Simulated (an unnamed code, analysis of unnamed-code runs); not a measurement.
## Ge3N4 (P6_3/m), nudged elastic band: V_N hop (2.9 Å) (q = +3)

How high is the barrier when N changes place in Ge3N4 (P6_3/m)? The case: V_N hop (2.9 Å), charge +3, in a cell of 56 host atoms with 1 N taken out.

Main program and level: unnamed code; plane-wave PAW DFT, PBEsol; nudged elastic band between two relaxed defect structures at fixed charge in a uniform background.

### 1. The structure

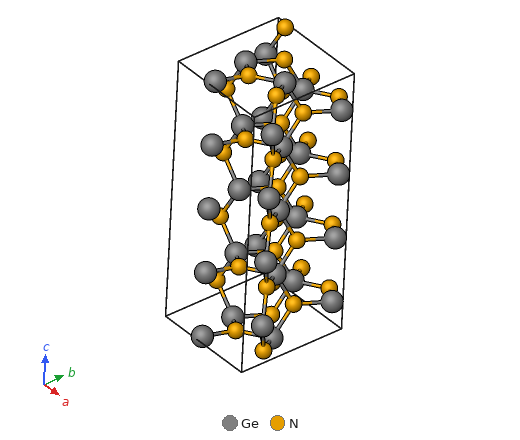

Start, viewed slightly off an axis; germanium grey, nitrogen orange. Bonds to atoms that aren't drawn are left out. Some periodic images of atoms are drawn too.

The cell holds 55 atoms: 24 Ge and 31 N. Its edges and angles: a = 8.056 Å, b = 8.056 Å, c = 12.339 Å, α = 90.0°, β = 90.0°, γ = 120.0°. It derives from Ge3N4 (space group P6_3/m). Nearest the centre at fractional (0.332, 0.846, 0.562): Ge34 at 1.13 Å, N40 at 1.45 Å, Ge30 at 2.17 Å, N26 at 2.63 Å, N39 at 2.63 Å, Ge33 at 2.82 Å, Ge19 at 2.82 Å, N23 at 2.84 Å. The cell carries charge +3.

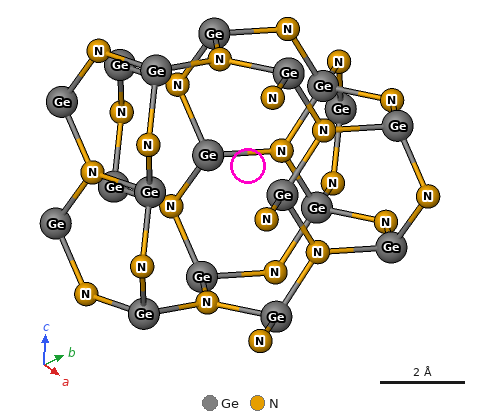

The atoms within 5 Å of the centre. A ring marks the middle of the ideal hop wherever no atom is near it.

Coordinates:

```xyz
55
Lattice="8.0563 0.0000 0.0000 -4.0281 6.9770 0.0000 0.0000 0.0000 12.3387" Properties=species:S:1:pos:R:3 pbc="T T T"
Ge    5.7361    1.6549    2.3135
Ge    1.4349    5.7951    0.7712
Ge    0.2731    2.8368    0.7712
Ge    3.7550    4.1402    2.3135
Ge    2.5933    1.1819    2.3135
Ge   -1.7080    5.3221    0.7712
N     4.0281    2.3257    2.3135
N     0.0000    4.6513    0.7712
N     1.4703    6.7973    2.3135
N     2.9048    4.6719    0.7712
N     6.6217    2.1253    0.7712
N    -2.5936    4.8516    2.3135
N     2.5579    0.1797    0.7712
N     1.1233    2.3050    2.3135
Ge    5.7361    1.6549    5.3982
Ge    1.4349    5.7951    3.8559
Ge    0.2731    2.8368    3.8559
Ge    3.7550    4.1402    5.3982
Ge    2.5933    1.1819    5.3982
Ge   -1.7080    5.3221    3.8559
N     4.0281    2.3257    5.3982
N     0.0000    4.6513    3.8559
N     1.4703    6.7973    5.3982
N     2.9048    4.6719    3.8559
N     6.6217    2.1253    3.8559
N    -2.5936    4.8516    5.3982
N     2.5579    0.1797    3.8559
N     1.1233    2.3050    5.3982
Ge    5.7361    1.6549    8.4829
Ge    1.4349    5.7951    6.9405
Ge    0.2731    2.8368    6.9405
Ge    3.7550    4.1402    8.4829
Ge    2.5933    1.1819    8.4829
Ge   -1.7080    5.3221    6.9405
N     4.0281    2.3257    8.4829
N     1.4703    6.7973    8.4829
N     2.9048    4.6719    6.9405
N     6.6217    2.1253    6.9405
N    -2.5936    4.8516    8.4829
N     2.5579    0.1797    6.9405
N     1.1233    2.3050    8.4829
Ge    5.7361    1.6549   11.5676
Ge    1.4349    5.7951   10.0252
Ge    0.2731    2.8368   10.0252
Ge    3.7550    4.1402   11.5676
Ge    2.5933    1.1819   11.5676
Ge   -1.7080    5.3221   10.0252
N     4.0281    2.3257   11.5676
N     0.0000    4.6513   10.0252
N     1.4703    6.7973   11.5676
N     2.9048    4.6719   10.0252
N     6.6217    2.1253   10.0252
N    -2.5936    4.8516   11.5676
N     2.5579    0.1797   10.0252
N     1.1233    2.3050   11.5676
```

The cell's shortest repeat is 8.1 Å.

### 2. Relaxation of the start point, charge +3

A barrier is counted from a minimum, so both ends are relaxed first. Small random displacements break the symmetry of the ideal sites, so that the defect can distort if it gains by it. The charge of +3 is set by the electron count, and a uniform background keeps the cell neutral.

The input, qp3.start/input.yaml:

```yaml
crystal:
  lattice:
    - [8.05628999, -3.0e-08, 0.0]
    - [-4.02814497, 6.97695181, 0.0]
    - [0.0, 0.0, 12.33873077]
  atoms:
    - { symbol: Ge, position: [0.83060314, 0.23719522, 0.1875] }
    - { symbol: Ge, position: [0.59340793, 0.83060314, 0.0625] }
    - { symbol: Ge, position: [0.23719522, 0.40659207, 0.0625] }
    - { symbol: Ge, position: [0.76280478, 0.59340793, 0.1875] }
    - { symbol: Ge, position: [0.40659207, 0.16939686, 0.1875] }
    - { symbol: Ge, position: [0.16939686, 0.76280478, 0.0625] }
    - { symbol: "N", position: [0.66666667, 0.33333333, 0.1875] }
    - { symbol: "N", position: [0.33333333, 0.66666667, 0.0625] }
    - { symbol: "N", position: [0.66962347, 0.97424692, 0.1875] }
    - { symbol: "N", position: [0.69537655, 0.66962347, 0.0625] }
    - { symbol: "N", position: [0.97424692, 0.30462345, 0.0625] }
    - { symbol: "N", position: [0.02575308, 0.69537655, 0.1875] }
    - { symbol: "N", position: [0.33037653, 0.02575308, 0.0625] }
    - { symbol: "N", position: [0.30462345, 0.33037653, 0.1875] }
    - { symbol: Ge, position: [0.83060314, 0.23719522, 0.4375] }
    - { symbol: Ge, position: [0.59340793, 0.83060314, 0.3125] }
    - { symbol: Ge, position: [0.23719522, 0.40659207, 0.3125] }
    - { symbol: Ge, position: [0.76280478, 0.59340793, 0.4375] }
    - { symbol: Ge, position: [0.40659207, 0.16939686, 0.4375] }
    - { symbol: Ge, position: [0.16939686, 0.76280478, 0.3125] }
    - { symbol: "N", position: [0.66666667, 0.33333333, 0.4375] }
    - { symbol: "N", position: [0.33333333, 0.66666667, 0.3125] }
    - { symbol: "N", position: [0.66962347, 0.97424692, 0.4375] }
    - { symbol: "N", position: [0.69537655, 0.66962347, 0.3125] }
    - { symbol: "N", position: [0.97424692, 0.30462345, 0.3125] }
    - { symbol: "N", position: [0.02575308, 0.69537655, 0.4375] }
    - { symbol: "N", position: [0.33037653, 0.02575308, 0.3125] }
    - { symbol: "N", position: [0.30462345, 0.33037653, 0.4375] }
    - { symbol: Ge, position: [0.83060314, 0.23719522, 0.6875] }
    - { symbol: Ge, position: [0.59340793, 0.83060314, 0.5625] }
    - { symbol: Ge, position: [0.23719522, 0.40659207, 0.5625] }
    - { symbol: Ge, position: [0.76280478, 0.59340793, 0.6875] }
    - { symbol: Ge, position: [0.40659207, 0.16939686, 0.6875] }
    - { symbol: Ge, position: [0.16939686, 0.76280478, 0.5625] }
    - { symbol: "N", position: [0.66666667, 0.33333333, 0.6875] }
    - { symbol: "N", position: [0.66962347, 0.97424692, 0.6875] }
    - { symbol: "N", position: [0.69537655, 0.66962347, 0.5625] }
    - { symbol: "N", position: [0.97424692, 0.30462345, 0.5625] }
    - { symbol: "N", position: [0.02575308, 0.69537655, 0.6875] }
    - { symbol: "N", position: [0.33037653, 0.02575308, 0.5625] }
    - { symbol: "N", position: [0.30462345, 0.33037653, 0.6875] }
    - { symbol: Ge, position: [0.83060314, 0.23719522, 0.9375] }
    - { symbol: Ge, position: [0.59340793, 0.83060314, 0.8125] }
    - { symbol: Ge, position: [0.23719522, 0.40659207, 0.8125] }
    - { symbol: Ge, position: [0.76280478, 0.59340793, 0.9375] }
    - { symbol: Ge, position: [0.40659207, 0.16939686, 0.9375] }
    - { symbol: Ge, position: [0.16939686, 0.76280478, 0.8125] }
    - { symbol: "N", position: [0.66666667, 0.33333333, 0.9375] }
    - { symbol: "N", position: [0.33333333, 0.66666667, 0.8125] }
    - { symbol: "N", position: [0.66962347, 0.97424692, 0.9375] }
    - { symbol: "N", position: [0.69537655, 0.66962347, 0.8125] }
    - { symbol: "N", position: [0.97424692, 0.30462345, 0.8125] }
    - { symbol: "N", position: [0.02575308, 0.69537655, 0.9375] }
    - { symbol: "N", position: [0.33037653, 0.02575308, 0.8125] }
    - { symbol: "N", position: [0.30462345, 0.33037653, 0.9375] }
total_charge: 3
basis:
  ecutwfc: 420
  xc_grid: 2
hamiltonian:
  xc: pbesol
kpoints:
  mp_grid: { grid: [1, 1, 1], shift: [0.25, 0.25, 0.25] }
scf:
  occupations: { method: fixed }
  max_iter: 150
output:
  forces: true
relax:
  f_tol: 0.02
  max_steps: 70
  random_displacement: { amplitude: 0.03, seed: 2578 }
```

Started as:

```bash
$ dft run input.yaml --threads 4 --pin off --max-ram 14131MiB --backend cpu --events-out ev --progress --plain --runs-dir out
```

Numbers of over 12 decimals in the logs are rounded to 6 here.

The log of the run:

```text
[... repeated set-up lines and file paths are left out, and long positions are rounded to six places ...]
The last accepted step is kept in <dir> (removed where the run ends without a failure and the disk answers)
Engine: dft, aarch64-unknown-linux-gnu
Pseudopotentials: kind: paw
Pseudopotential: Ge, paw, valence charge 14, recommended cutoff 420 eV (normal), Ge.paw
Pseudopotential: N, paw, valence charge 5, recommended cutoff 420 eV (normal), N.paw
Functional definition: PBEsol
  exchange = pbesol_x
  correlation = pbesol_c
Crystal: 55 atoms, lattice volume = 693.540 Å³
Basis set: ecut = 420 eV, 13655 PW (Γ), exchange–correlation on 108×108×180 points (8 copies of the dense FFT grid, shifted against one another)
Bands: 299, of which v1, the nominal top of the filled ones, is band 244 counted from 1 (243 counted from 0)
Symmetry: 1 space group operations
k-points: 1
Non-local potential: Ge, projectors of the file, l = 0: 2, l = 1: 2, l = 2: 3, l = 3: 1
Non-local potential: N, projectors of the file, l = 0: 2, l = 1: 2, l = 2: 1
PAW form: soft (Blöchl's): semilocal exchange-correlation on the pseudo side does not see the compensation charge
PAW frozen core: Ge, regenerated for the run's functional, and the local potential with it (the file was generated under x = pbe(κ = 0.804, μ = 0.219515), c = pbe(β = 0.066725))
PAW frozen core: N, regenerated for the run's functional, and the local potential with it (the file was generated under x = pbe(κ = 0.804, μ = 0.219515), c = pbe(β = 0.066725))
PAW one-centre angular grid: Ge, 590 points (default); XC on 64 Gauss nodes
PAW one-centre angular grid: N, 110 points (default); XC on 64 Gauss nodes
Initial density: superposition of atomic densities (neutral atoms scaled as one to the charged cell's electrons: chi_scale 0, normalization atom), corrected by the library's trained network
Initial wavefunctions: pseudopotential atomic-orbital guess
Functional: x = pbesol(κ = 0.804, μ = 0.123457), c = pbesol(β = 0.046)
SCF iter   1: F=—  HF=-113850.528785 eV  |F-HF|=—  |Δ(HF+E_count)|=         —  Δρ=3.01e-2  dr2=7.15e0  ethr=1.77e-3  ⟨swp⟩=5.0  Hψ=905  notcnv=0  defer=53
preconditioner: auto → Resta (q_TF=auto, 2.573 Å⁻¹)  ε∞=3.1  [insulator: Δε(μ)=0.144 eV  Ē_g=21.732 eV  n_scr=196 (ndim 8)  ℏωp=31.1 eV  f_vac=0.076  ε∞_Penn≈3.1]
SCF iter   2: F=—  HF=-113850.081682 eV  |F-HF|=—  |Δ(HF+E_count)|=   4.47e-1  Δρ=2.68e-2  dr2=8.82e0  ethr=1.47e-3  ⟨swp⟩=2.0  Hψ=445  notcnv=0  defer=53
SCF iter   3: F=—  HF=-113849.008489 eV  |F-HF|=—  |Δ(HF+E_count)|=    1.07e0  Δρ=1.61e-2  dr2=3.43e0  ethr=1.47e-3  ⟨swp⟩=2.0  Hψ=344  notcnv=0  defer=53
SCF iter   4: F=—  HF=-113849.024125 eV  |F-HF|=—  |Δ(HF+E_count)|=   1.56e-2  Δρ=1.66e-2  dr2=3.33e0  ethr=7.04e-4  ⟨swp⟩=2.0  Hψ=349  notcnv=0  defer=52
SCF iter   5: F=—  HF=-113848.756777 eV  |F-HF|=—  |Δ(HF+E_count)|=   2.67e-1  Δρ=8.75e-3  dr2=1.31e0  ethr=6.82e-4  ⟨swp⟩=1.0  Hψ=248  notcnv=0  defer=52
SCF iter   6: F=—  HF=-113848.764990 eV  |F-HF|=—  |Δ(HF+E_count)|=   8.21e-3  Δρ=1.39e-2  dr2=2.32e0  ethr=2.69e-4  ⟨swp⟩=2.0  Hψ=281  notcnv=0  defer=53
SCF iter   7: F=—  HF=-113848.636362 eV  |F-HF|=—  |Δ(HF+E_count)|=   1.29e-1  Δρ=7.36e-3  dr2=7.02e-1  ethr=2.69e-4  ⟨swp⟩=2.0  Hψ=249  notcnv=0  defer=52
SCF iter   8: F=—  HF=-113848.626604 eV  |F-HF|=—  |Δ(HF+E_count)|=   9.76e-3  Δρ=7.78e-3  dr2=8.34e-1  ethr=1.44e-4  ⟨swp⟩=2.0  Hψ=327  notcnv=0  defer=52
SCF iter   9: F=—  HF=-113848.606403 eV  |F-HF|=—  |Δ(HF+E_count)|=   2.02e-2  Δρ=3.63e-3  dr2=1.57e-1  ethr=1.44e-4  ⟨swp⟩=1.0  Hψ=248  notcnv=0  defer=52
SCF iter  10: F=—  HF=-113848.610934 eV  |F-HF|=—  |Δ(HF+E_count)|=   4.53e-3  Δρ=3.84e-3  dr2=1.87e-1  ethr=3.22e-5  ⟨swp⟩=2.0  Hψ=249  notcnv=0  defer=52
SCF iter  11: F=—  HF=-113848.605366 eV  |F-HF|=—  |Δ(HF+E_count)|=   5.57e-3  Δρ=2.32e-3  dr2=8.88e-2  ethr=3.22e-5  ⟨swp⟩=1.0  Hψ=248  notcnv=0  defer=52
SCF iter  12: F=—  HF=-113848.602198 eV  |F-HF|=—  |Δ(HF+E_count)|=   3.17e-3  Δρ=1.58e-3  dr2=3.52e-2  ethr=1.82e-5  ⟨swp⟩=1.0  Hψ=248  notcnv=0  defer=52
SCF iter  13: F=—  HF=-113848.603214 eV  |F-HF|=—  |Δ(HF+E_count)|=   1.02e-3  Δρ=2.91e-3  dr2=1.21e-1  ethr=7.21e-6  ⟨swp⟩=1.0  Hψ=248  notcnv=0  defer=52  recentre
SCF iter  14: F=—  HF=-113848.601739 eV  |F-HF|=—  |Δ(HF+E_count)|=   1.47e-3  Δρ=1.05e-3  dr2=1.81e-2  ethr=7.21e-6  ⟨swp⟩=1.0  Hψ=248  notcnv=0  defer=52
SCF iter  15: F=—  HF=-113848.601449 eV  |F-HF|=—  |Δ(HF+E_count)|=   2.90e-4  Δρ=3.02e-4  dr2=1.05e-3  ethr=3.71e-6  ⟨swp⟩=1.0  Hψ=248  notcnv=0  defer=52
SCF iter  16: F=—  HF=-113848.601583 eV  |F-HF|=—  |Δ(HF+E_count)|=   1.34e-4  Δρ=3.46e-4  dr2=1.41e-3  ethr=2.15e-7  ⟨swp⟩=1.0  Hψ=299  notcnv=0  defer=51
SCF iter  17: F=—  HF=-113848.601602 eV  |F-HF|=—  |Δ(HF+E_count)|=   1.86e-5  Δρ=3.50e-4  dr2=1.46e-3  ethr=2.15e-7  ⟨swp⟩=1.0  Hψ=248  notcnv=0  defer=51
SCF iter  18: F=—  HF=-113848.601591 eV  |F-HF|=—  |Δ(HF+E_count)|=   1.07e-5  Δρ=1.53e-4  dr2=2.55e-4  ethr=2.15e-7  ⟨swp⟩=1.0  Hψ=248  notcnv=0  defer=51
SCF iter  19: F=—  HF=-113848.601595 eV  |F-HF|=—  |Δ(HF+E_count)|=   3.60e-6  Δρ=6.57e-5  dr2=4.68e-5  ethr=5.23e-8  ⟨swp⟩=1.0  Hψ=248  notcnv=0  defer=51
SCF iter  20: F=—  HF=-113848.601599 eV  |F-HF|=—  |Δ(HF+E_count)|=   4.48e-6  Δρ=3.92e-5  dr2=1.68e-5  ethr=9.60e-9  ⟨swp⟩=1.0  Hψ=248  notcnv=0  defer=51
SCF iter  21: F=-113848.601603 eV  HF=-113848.601605 eV  |F-HF|=1.67e-6  |Δ(HF+E_count)|=   5.43e-6  Δρ=2.20e-5  dr2=5.90e-6  ethr=2.05e-9  ⟨swp⟩=3.0  Hψ=638  notcnv=0
SCF 1 converged in 21 iterations: F = -113848.601603 eV  dr2 = 5.90e-6
  greatest PAW one-centre occupation: 0.999 electrons in one spin orbital (limit 2), on the Ge atom at site 5 (counted from 0), in its partial waves of l = 2
relax step   1: F+E_penalty+E_count = -113848.60160294 eV  Δ(F+E_penalty+E_count) = +0.000e0 eV  max|allowed force component| = 1.823e0 eV/Å  Δτ_max = 0.0000 Å  (21 SCF iters, dr2 threshold 1.00e-5 eV, accepted)
[... the SCF cycles and remarks between the steps are left out from here to the last step ...]
relax step   2: F+E_penalty+E_count = -113849.17170710 eV  Δ(F+E_penalty+E_count) = -5.701e-1 eV  max|allowed force component| = 9.388e-1 eV/Å  Δτ_max = 0.0682 Å  (14 SCF iters, dr2 threshold 1.00e-4 eV, accepted)
relax step   3: F+E_penalty+E_count = -113849.74638084 eV  Δ(F+E_penalty+E_count) = -5.747e-1 eV  max|allowed force component| = 8.489e-1 eV/Å  Δτ_max = 0.2000 Å  (15 SCF iters, dr2 threshold 5.51e-5 eV, accepted)
relax step   4: F+E_penalty+E_count = -113850.37899432 eV  Δ(F+E_penalty+E_count) = -6.326e-1 eV  max|allowed force component| = 9.118e-1 eV/Å  Δτ_max = 0.1987 Å  (7 SCF iters, dr2 threshold 1.00e-4 eV, accepted)
relax step   5: F+E_penalty+E_count = -113850.66176185 eV  Δ(F+E_penalty+E_count) = -2.828e-1 eV  max|allowed force component| = 4.278e-1 eV/Å  Δτ_max = 0.1912 Å  (6 SCF iters, dr2 threshold 1.00e-4 eV, accepted)
relax step   6: F+E_penalty+E_count = -113850.72514828 eV  Δ(F+E_penalty+E_count) = -6.339e-2 eV  max|allowed force component| = 2.591e-1 eV/Å  Δτ_max = 0.0839 Å  (6 SCF iters, dr2 threshold 4.03e-5 eV, accepted)
relax step   7: F+E_penalty+E_count = -113850.72777938 eV  Δ(F+E_penalty+E_count) = -2.631e-3 eV  max|allowed force component| = 2.058e-1 eV/Å  Δτ_max = 0.0559 Å  (6 SCF iters, dr2 threshold 1.48e-5 eV, accepted)
relax step   8: F+E_penalty+E_count = -113850.74707003 eV  Δ(F+E_penalty+E_count) = -1.929e-2 eV  max|allowed force component| = 1.891e-2 eV/Å  Δτ_max = 0.0306 Å  (5 SCF iters, dr2 threshold 1.55e-5 eV, accepted)
iter 1 solved again at ethr=1.54e-9 eV; its pass at ethr=3.10e-3 eV (dr2=7.51e-6 eV) is discarded
SCF iter   1: F=—  HF=-113850.747229 eV  |F-HF|=—  |Δ(HF+E_count)|=         —  Δρ=3.03e-5  dr2=7.51e-6  ethr=1.54e-9  ⟨swp⟩=1.0  Hψ=660  notcnv=0  defer=51
SCF iter   2: F=—  HF=-113850.747071 eV  |F-HF|=—  |Δ(HF+E_count)|=   1.58e-4  Δρ=1.42e-5  dr2=1.97e-6  ethr=1.54e-9  ⟨swp⟩=2.0  Hψ=492  notcnv=0  defer=51
SCF iter   3: F=—  HF=-113850.747072 eV  |F-HF|=—  |Δ(HF+E_count)|=   8.35e-7  Δρ=8.67e-6  dr2=8.03e-7  ethr=4.03e-10  ⟨swp⟩=2.0  Hψ=307  notcnv=0  defer=51
SCF iter   4: F=—  HF=-113850.747073 eV  |F-HF|=—  |Δ(HF+E_count)|=   8.06e-7  Δρ=4.06e-6  dr2=1.36e-7  ethr=1.65e-10  ⟨swp⟩=2.0  Hψ=372  notcnv=0  defer=51
SCF iter   5: F=-113850.747073 eV  HF=-113850.747073 eV  |F-HF|=2.51e-8  |Δ(HF+E_count)|=   8.64e-9  Δρ=1.08e-6  dr2=1.03e-8  ethr=2.05e-11  ⟨swp⟩=4.0  Hψ=863  notcnv=0
SCF 9 converged in 5 iterations: F = -113850.747073 eV  dr2 = 1.03e-8
relax step   9: F+E_penalty+E_count = -113850.74707309 eV  Δ(F+E_penalty+E_count) = -3.055e-6 eV  max|allowed force component| = 1.888e-2 eV/Å  Δτ_max = 0.0000 Å  (5 SCF iters, accepted)
SCF converged after 5 iterations
Free energy (F): -113850.747073 eV
Harris-Foulkes:  -113850.747073 eV  (|F-HF|=2.51e-8)
Internal energy: -113850.747073 eV  (E = F + TS)
E sigma→0 (E₀):  -113850.747073 eV
Fermi energy:    8.493012 eV
--- Per-component energies (eV) ---
  E_band       = -3380.172543
  E_kinetic    = 6712.663910
  E_local      = -67371.999779  (includes V_loc(G=0)·N_el)
  E_nonlocal   = 11621.700071
  E_hartree    = 28909.283866
  E_xc         = -3600.378468
  E_vxc        = -3857.347860  (∫ρ·V_xc dr)
  E_paw        = -51412.145014  (= ΣΔE_a)
  E_vpaw       = -8303.765703  (= ΣTr[D̂ρ^β])
  E_aug_tail   = 0.009085  (compensation charges beyond the density's cutoff)
  E_ewald      = -38732.782277
  E_core_change = 22.901533  (= ΣΔE_core)
  E_smearing   = -0.000000  (= −TS)
  E_closure    = 0.000000  (closes the sum)
  E_deformation_potential = 47.961448  (in the stress; not in F)
  Σ components = -113850.747073   (vs F -113850.747073, Δ=0.00e0)
--- Forces (eV/Å), atoms counted from 1 ---
  atom   1  Ge     0.00735690     0.01055507    -0.00868956
  atom   2  Ge    -0.00471623    -0.00086089    -0.00115639
  [... 16 atoms left out ...]
  atom  19  Ge    -0.00295598    -0.00041320    -0.00318949
  [... 3 atoms left out ...]
  atom  23  N     -0.00449635     0.00003681     0.00748655
  [... 2 atoms left out ...]
  atom  26  N      0.00293882    -0.00787704     0.00703998
  [... 3 atoms left out ...]
  atom  30  Ge     0.00603816    -0.00327587    -0.01038914
  atom  31  Ge    -0.00397553    -0.00847613    -0.00987181
  [... 1 atom left out ...]
  atom  33  Ge     0.00020635     0.00075893    -0.00501352
  atom  34  Ge     0.00394739     0.01888141    -0.00987113
  [... 1 atom left out ...]
  atom  36  N     -0.00376701     0.00569872     0.00117049
  [... 2 atoms left out ...]
  atom  39  N     -0.00082917    -0.00745997     0.00052404
  atom  40  N     -0.00711063    -0.00614163     0.00840807
  [... 15 atoms left out ...]
  max |Σ_I F_I| component: 4.49e-5 eV/Å
--- Relaxed structure (9 steps of the walk, 9 accepted, 0 SCFs on fresh bases) ---
  F+E_penalty+E_count = -113850.74707309 eV   max|allowed force component| = 1.888e-2 eV/Å
  atoms:
    - { symbol: Ge, position: [0.830825, 0.238179, 0.185954] }
    - { symbol: Ge, position: [0.593809, 0.830264, 0.062344] }
    [... 16 atoms left out ...]
    - { symbol: Ge, position: [0.414590, 0.161326, 0.432651] }
    [... 3 atoms left out ...]
    - { symbol: N, position: [0.683759, 0.985822, 0.434767] }
    [... 2 atoms left out ...]
    - { symbol: N, position: [0.013932, 0.698930, 0.435523] }
    [... 3 atoms left out ...]
    - { symbol: Ge, position: [0.671658, 0.878721, 0.562354] }
    - { symbol: Ge, position: [0.203697, 0.324277, 0.562364] }
    [... 1 atom left out ...]
    - { symbol: Ge, position: [0.414623, 0.161409, 0.692085] }
    - { symbol: Ge, position: [0.121371, 0.794550, 0.562352] }
    [... 1 atom left out ...]
    - { symbol: N, position: [0.683742, 0.985877, 0.689882] }
    [... 2 atoms left out ...]
    - { symbol: N, position: [0.013956, 0.698432, 0.689072] }
    - { symbol: N, position: [0.336916, 0.021842, 0.562356] }
    [... 15 atoms left out ...]
```

Run time: 78 s. Hardware: 4 threads of Arm Neoverse V2, shared host; peak memory 1.3 GiB.

[end of part 1 of 4]

[Logs are printed without paths, hosts, clocks, repeated set-up lines and the standing remarks that a program may print on its own settings, such as how far it seeks lower states.]

[Hosts, paths, dates, database ids (printed as entryN), source tags and the programs' standing remarks are cut or masked in the printed files.]
